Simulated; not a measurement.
# C₅H₁₄ClNO₂Ti: trial inputs and their diagnosis

Aim: try 4 inputs for C₅H₁₄ClNO₂Ti as typed, read how each ends, and find what has to change.

Program: an electronic-structure code, Gaussian basis. Level of theory: the settings change from run to run. These are calculated values, not measurements.

## Step 1: The relaxed structure

The structure was relaxed beforehand with PBE0-D4/def2-TZVP.

SMILES `CC[O][Ti]([Cl])([O]C)[N](C)C`, 24 atoms, charge 0, spin multiplicity 1.

Atoms are counted from 1 here; the program's logs count them from 0.

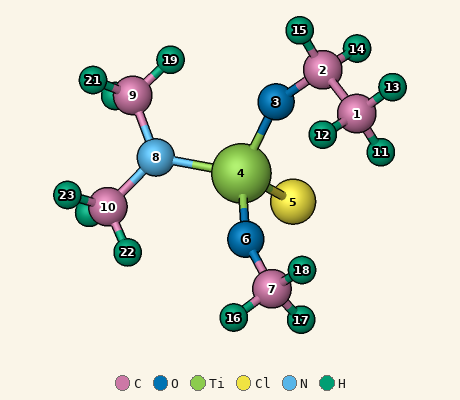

The structure; colours as in the key; atoms are numbered from 1 in the order of the file.

## Step 2: Attempt 1

Contents of in.yaml:

```yaml
crystal:
  periodic: [false, false, false]
  atoms:
    - {symbol: C, position_ang: [-2.115450, -2.188647, -0.970348]}
    - {symbol: C, position_ang: [-0.666501, -2.563128, -0.748938]}
    - {symbol: O, position_ang: [0.127993, -1.446044, -0.481262]}
    - {symbol: Ti, position_ang: [0.400824, 0.306338, -0.502783]}
    - {symbol: Cl, position_ang: [1.209577, 0.868491, -2.526660]}
    - {symbol: O, position_ang: [-1.043515, 1.289549, -0.234598]}
    - {symbol: C, position_ang: [-2.280151, 1.877721, -0.466858]}
    - {symbol: N, position_ang: [1.671884, 0.723990, 0.797832]}
    - {symbol: C, position_ang: [2.693330, -0.199776, 1.222106]}
    - {symbol: C, position_ang: [1.783810, 2.027279, 1.401539]}
    - {symbol: H, position_ang: [-2.212666, -1.516567, -1.826535]}
    - {symbol: H, position_ang: [-2.522532, -1.688853, -0.088211]}
    - {symbol: H, position_ang: [-2.714114, -3.081389, -1.166967]}
    - {symbol: H, position_ang: [-0.263327, -3.069067, -1.634338]}
    - {symbol: H, position_ang: [-0.576873, -3.258626, 0.094270]}
    - {symbol: H, position_ang: [-2.497749, 2.611837, 0.315607]}
    - {symbol: H, position_ang: [-2.281866, 2.387775, -1.435625]}
    - {symbol: H, position_ang: [-3.074344, 1.123561, -0.466415]}
    - {symbol: H, position_ang: [2.549816, -1.174924, 0.753550]}
    - {symbol: H, position_ang: [3.693982, 0.163846, 0.951480]}
    - {symbol: H, position_ang: [2.671055, -0.338979, 2.312119]}
    - {symbol: H, position_ang: [0.978062, 2.680686, 1.062325]}
    - {symbol: H, position_ang: [1.730035, 1.960941, 2.497313]}
    - {symbol: H, position_ang: [2.738729, 2.503964, 1.141397]}
basis:
  gaussian: {orbitals: def2-mTZVP, fitting: {mean_field: cc-pVTZ-jkfit}}
hamiltonian: {xc: {name: HF}}
correlation: {method: rpa}
```

Run with:

```console
dft run in.yaml --threads 4 --pin off --events-out ev --progress --plain --max-ram 66560MiB --backend cpu
```

Standard output:

```text
Functional definition: HF
  name "HF"
  cite "Fock, Z. Phys. 61, 126 (1930) doi:10.1007/BF01340294"
  parent pbe
  exchange = exact_x
  correlation = 0
Error: <dir> the basis set cc-pVTZ-JKFIT has no functions for Ti
```

Wall time 0.25 s (4 threads, shared host).

**Diagnosis.** Refused before any calculation. The fitting set named has no entry for an element of this molecule. Cure: take def2-universal-jkfit, or leave the fitting key out.

## Step 3: Attempt 2

Contents of in.yaml:

```yaml
crystal:
  periodic: [false, false, false]
  atoms:
    - {symbol: C, position_ang: [-2.115450, -2.188647, -0.970348]}
    - {symbol: C, position_ang: [-0.666501, -2.563128, -0.748938]}
    - {symbol: O, position_ang: [0.127993, -1.446044, -0.481262]}
    - {symbol: Ti, position_ang: [0.400824, 0.306338, -0.502783]}
    - {symbol: Cl, position_ang: [1.209577, 0.868491, -2.526660]}
    - {symbol: O, position_ang: [-1.043515, 1.289549, -0.234598]}
    - {symbol: C, position_ang: [-2.280151, 1.877721, -0.466858]}
    - {symbol: N, position_ang: [1.671884, 0.723990, 0.797832]}
    - {symbol: C, position_ang: [2.693330, -0.199776, 1.222106]}
    - {symbol: C, position_ang: [1.783810, 2.027279, 1.401539]}
    - {symbol: H, position_ang: [-2.212666, -1.516567, -1.826535]}
    - {symbol: H, position_ang: [-2.522532, -1.688853, -0.088211]}
    - {symbol: H, position_ang: [-2.714114, -3.081389, -1.166967]}
    - {symbol: H, position_ang: [-0.263327, -3.069067, -1.634338]}
    - {symbol: H, position_ang: [-0.576873, -3.258626, 0.094270]}
    - {symbol: H, position_ang: [-2.497749, 2.611837, 0.315607]}
    - {symbol: H, position_ang: [-2.281866, 2.387775, -1.435625]}
    - {symbol: H, position_ang: [-3.074344, 1.123561, -0.466415]}
    - {symbol: H, position_ang: [2.549816, -1.174924, 0.753550]}
    - {symbol: H, position_ang: [3.693982, 0.163846, 0.951480]}
    - {symbol: H, position_ang: [2.671055, -0.338979, 2.312119]}
    - {symbol: H, position_ang: [0.978062, 2.680686, 1.062325]}
    - {symbol: H, position_ang: [1.730035, 1.960941, 2.497313]}
    - {symbol: H, position_ang: [2.738729, 2.503964, 1.141397]}
basis:
  gaussian: {orbitals: cc-pVTZ-PP}
hamiltonian: {xc: {name: PBEsol}}
scf: {lower_state_search: off}
```

The command is unchanged.

Standard output:

```text
Functional definition: PBEsol
  name "PBEsol"
  cite "Perdew et al., Phys. Rev. Lett. 100, 136406 (2008) doi:10.1103/PhysRevLett.100.136406"
  cite "Perdew, Burke & Ernzerhof, Phys. Rev. Lett. 77, 3865 (1996) doi:10.1103/PhysRevLett.77.3865"
  parent pbesol
  exchange = pbesol_x
  correlation = pbesol_c
these checks for a lower state are left out or cut short: stability, starts, cluster_reference, orbital_swaps, neighbouring_geometries, increment
Error: <dir> the basis set cc-pVTZ-PP has no functions for C
```

Wall time 0.11 s (4 threads, shared host).

Diagnosis: The program refused the input. The basis set is misnamed or doesn't suit the job. To mend it, name an orbital basis set that the library holds for every element here.

## Step 4: Attempt 3

Contents of in.yaml:

```yaml
crystal:
  periodic: [false, false, false]
  atoms:
    - {symbol: C, position_ang: [-2.115450, -2.188647, -0.970348]}
    - {symbol: C, position_ang: [-0.666501, -2.563128, -0.748938]}
    - {symbol: O, position_ang: [0.127993, -1.446044, -0.481262]}
    - {symbol: Ti, position_ang: [0.400824, 0.306338, -0.502783]}
    - {symbol: Cl, position_ang: [1.209577, 0.868491, -2.526660]}
    - {symbol: O, position_ang: [-1.043515, 1.289549, -0.234598]}
    - {symbol: C, position_ang: [-2.280151, 1.877721, -0.466858]}
    - {symbol: N, position_ang: [1.671884, 0.723990, 0.797832]}
    - {symbol: C, position_ang: [2.693330, -0.199776, 1.222106]}
    - {symbol: C, position_ang: [1.783810, 2.027279, 1.401539]}
    - {symbol: H, position_ang: [-2.212666, -1.516567, -1.826535]}
    - {symbol: H, position_ang: [-2.522532, -1.688853, -0.088211]}
    - {symbol: H, position_ang: [-2.714114, -3.081389, -1.166967]}
    - {symbol: H, position_ang: [-0.263327, -3.069067, -1.634338]}
    - {symbol: H, position_ang: [-0.576873, -3.258626, 0.094270]}
    - {symbol: H, position_ang: [-2.497749, 2.611837, 0.315607]}
    - {symbol: H, position_ang: [-2.281866, 2.387775, -1.435625]}
    - {symbol: H, position_ang: [-3.074344, 1.123561, -0.466415]}
    - {symbol: H, position_ang: [2.549816, -1.174924, 0.753550]}
    - {symbol: H, position_ang: [3.693982, 0.163846, 0.951480]}
    - {symbol: H, position_ang: [2.671055, -0.338979, 2.312119]}
    - {symbol: H, position_ang: [0.978062, 2.680686, 1.062325]}
    - {symbol: H, position_ang: [1.730035, 1.960941, 2.497313]}
    - {symbol: H, position_ang: [2.738729, 2.503964, 1.141397]}
basis:
  gaussian: {orbitals: cc-pVTZ-DK, final_grid: {core_spheres: 1, valence_spheres: 1, degree: 5}}
hamiltonian: {xc: {name: r2SCAN}}
output: {forces: true}
```

Run with:

```console
dft run in.yaml --threads 4 --pin off --events-out ev --progress --plain --max-ram 66560MiB --backend cuda --devices 0, --max-vram 37GiB
```

Standard output, shortened:

```text
Functional definition: r2SCAN
  name "r2SCAN"
  cite "Furness, Kaplan, Ning, Perdew & Sun, J. Phys. Chem. Lett. 11, 8208 (2020) doi:10.1021/acs.jpclett.0c02405"
  cite "Furness, Kaplan, Ning, Perdew & Sun, J. Phys. Chem. Lett. 11, 9248 (2020) doi:10.1021/acs.jpclett.0c03077"
  parent r2scan
[...]
2945 factors; their error is unknown
[...]
mean field -46755.77960309 eV, -1718.2432082080 hartree, gradient 7.9e-5 eV, S^2 0.000000; 0 other end points of the search recorded, 0 dependent functions left out
[...]
reference -46755.77972470 eV, -1718.2432126770 hartree; 53, 53 occupied and 485, 485 virtual orbitals, 2945 factors
Total energy: -46755.77972470 eV, -1718.2432126770 hartree
Relativity: scalar
Atom 0 at    -2.115450    -2.188647    -0.970348 Å, force     8.361806    -3.140300     2.225879 eV/Å
[...]
Atom 14 at    -0.576873    -3.258626     0.094270 Å, force    -0.679392     5.013249    -6.087595 eV/Å
Atom 15 at    -2.497749     2.611837     0.315607 Å, force     1.136286    -3.148906    -4.971461 eV/Å
Atom 16 at    -2.281866     2.387775    -1.435625 Å, force     0.494501    -4.972477     6.541684 eV/Å
Atom 17 at    -3.074344     1.123561    -0.466415 Å, force     5.419818     3.925739    -0.173457 eV/Å
Atom 18 at     2.549816    -1.174924     0.753550 Å, force     0.335144     6.429569     1.820773 eV/Å
Atom 19 at     3.693982     0.163846     0.951480 Å, force    -5.412749    -2.709935     2.978372 eV/Å
Atom 20 at     2.671055    -0.338979     2.312119 Å, force     0.626974     0.559749    -6.309132 eV/Å
Atom 21 at     0.978062     2.680686     1.062325 Å, force     6.519761    -3.725595     2.623890 eV/Å
Atom 22 at     1.730035     1.960941     2.497313 Å, force     0.466043     0.287217    -7.190251 eV/Å
Atom 23 at     2.738729     2.503964     1.141397 Å, force    -5.870124    -3.362319     2.184378 eV/Å
Dipole moment:    -0.651631    -0.308989     0.726762 e Å
```

Run time: 21 s. Hardware: 1 × H100 (card shared with other runs) with 4 threads, shared host; peak host memory 1.1 GiB.

Diagnosis: It ended without an error, which proves nothing about the input. The integration grid is far too coarse. Its energy carries the error of the grid. To mend it, drop final_grid and take the default grid.

## Step 5: Attempt 4

Contents of in.yaml:

```yaml
crystal:
  periodic: [false, false, false]
  atoms:
    - {symbol: C, position_ang: [-1.269270, -1.532053, -0.679243]}
    - {symbol: C, position_ang: [-0.466550, -1.537877, -0.449363]}
    - {symbol: O, position_ang: [0.089595, -1.012231, -0.336883]}
    - {symbol: Ti, position_ang: [0.240494, 0.214437, -0.301670]}
    - {symbol: Cl, position_ang: [0.725746, 0.607944, -1.768662]}
    - {symbol: O, position_ang: [-0.730460, 0.902684, -0.140759]}
    - {symbol: C, position_ang: [-1.368091, 1.126632, -0.280115]}
    - {symbol: N, position_ang: [1.003131, 0.506793, 0.478699]}
    - {symbol: C, position_ang: [1.615998, -0.119866, 0.733264]}
    - {symbol: C, position_ang: [1.070286, 1.216367, 0.840924]}
    - {symbol: H, position_ang: [-1.548866, -1.061597, -1.278575]}
    - {symbol: H, position_ang: [-1.513519, -1.013312, -0.052926]}
    - {symbol: H, position_ang: [-1.899880, -1.848833, -0.816877]}
    - {symbol: H, position_ang: [-0.184329, -2.148347, -0.980603]}
    - {symbol: H, position_ang: [-0.346124, -1.955175, 0.065989]}
    - {symbol: H, position_ang: [-1.498649, 1.828286, 0.189364]}
    - {symbol: H, position_ang: [-1.369120, 1.432665, -1.004937]}
    - {symbol: H, position_ang: [-2.152041, 0.674137, -0.279849]}
    - {symbol: H, position_ang: [1.529890, -0.822447, 0.527485]}
    - {symbol: H, position_ang: [2.216389, 0.114692, 0.570888]}
    - {symbol: H, position_ang: [1.602633, -0.203387, 1.387271]}
    - {symbol: H, position_ang: [0.684643, 1.876481, 0.637395]}
    - {symbol: H, position_ang: [1.038021, 1.176564, 1.498388]}
    - {symbol: H, position_ang: [1.643238, 1.752775, 0.798978]}
basis:
  gaussian: {orbitals: 6-31G, nuclear_model: gaussian}
magnetization: {spin_polarized: true, initial_magnetization: 0}
hamiltonian: {xc: {name: SPW92}}
scf: {lower_state_search: light}
output: {forces: true}
```

Run with:

```console
dft run in.yaml --threads 4 --pin off --events-out ev --progress --plain --max-ram 66560MiB --backend cpu
```

Standard output, shortened:

```text
Functional definition: SPW92
  name "SPW92"
  cite "Dirac, Proc. Camb. Phil. Soc. 26, 376 (1930) doi:10.1017/S0305004100016108"
  cite "Slater, Phys. Rev. 81, 385 (1951) doi:10.1103/PhysRev.81.385"
  cite "Perdew & Wang, Phys. Rev. B 45, 13244 (1992) doi:10.1103/PhysRevB.45.13244"
[...]
2409 factors; their error is unknown
[...]
mean field -46140.11448529 eV, -1695.6179324415 hartree, gradient 3.4e-5 eV, S^2 0.000000; 3 other end points of the search recorded, 0 dependent functions left out
[...]
reference -46140.11455555 eV, -1695.6179350236 hartree; 53, 53 occupied and 89, 89 virtual orbitals, 2409 factors
Total energy: -46140.11455555 eV, -1695.6179350236 hartree
Atom 0 at    -1.269270    -1.532053    -0.679243 Å, force  -109.368066     6.536277   -29.593112 eV/Å
Atom 1 at    -0.466550    -1.537877    -0.449363 Å, force   -10.426958  -114.597043   -19.750612 eV/Å
[...]
Atom 14 at    -0.346124    -1.955175     0.065989 Å, force     5.678056   -40.544686    42.603822 eV/Å
Atom 15 at    -1.498649     1.828286     0.189364 Å, force    -9.852528    18.889434    10.574418 eV/Å
Atom 16 at    -1.369120     1.432665    -1.004937 Å, force    -6.793985    13.721491   -28.538978 eV/Å
Atom 17 at    -2.152041     0.674137    -0.279849 Å, force   -13.058284    -6.758407     0.329064 eV/Å
Atom 18 at     1.529890    -0.822447     0.527485 Å, force    -1.072113   -34.404873   -10.309241 eV/Å
Atom 19 at     2.216389     0.114692     0.570888 Å, force    55.712839    17.238703   -13.252263 eV/Å
Atom 20 at     1.602633    -0.203387     1.387271 Å, force     1.546410    -9.285383    60.878959 eV/Å
Atom 21 at     0.684643     1.876481     0.637395 Å, force   -15.337721    21.980160    -5.750918 eV/Å
Atom 22 at     1.038021     1.176564     1.498388 Å, force    -3.465556     0.225519    62.355939 eV/Å
Atom 23 at     1.643238     1.752775     0.798978 Å, force    24.528868    17.098563    -1.966496 eV/Å
Dipole moment:    -0.194003    -0.389751     0.591606 e Å
```

It took 13 s on 4 threads, shared host; peak memory 0.45 GiB.

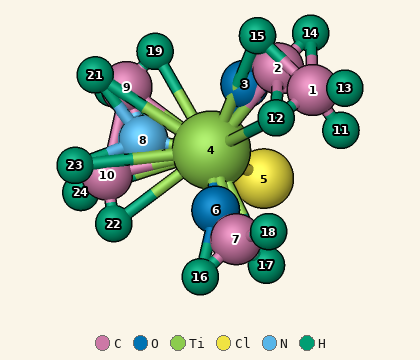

The geometry of this input.

What is wrong: It ended without an error, which proves nothing about the input. The geometry is squeezed to about two thirds of its size. The shortest distance is 0.66 Å (C9–H21), against 1.09 Å in the relaxed molecule. Its energy is no property of the relaxed molecule. To mend it, use the relaxed coordinates.

## Step 6: Summary

```tsv
attempt	level	ended	cause	time
1	RPA/def2-mTZVP	refused	the fitting set named has no entry for an element of this molecule	0.25 s
2	PBEsol/cc-pVTZ-PP	refused	the basis set is misnamed or doesn't suit the job	0.11 s
3	r2SCAN/cc-pVTZ-DK	converged	the integration grid is far too coarse	21 s
4	SPW92/6-31G	converged	the geometry is squeezed to about two thirds of its size	13 s
```

**Reading.** 2 refused, 2 converged. A refusal costs no computing time. The dangerous case is the input that converges on a wrong geometry, charge, spin, basis or grid: often only a look at the input shows it.

Hardware used for the timed runs behind this: 4 threads (processor not recorded), plus one NVIDIA H100 GPU for one of the runs. Some GPUs were shared with other jobs. The program was a development build.
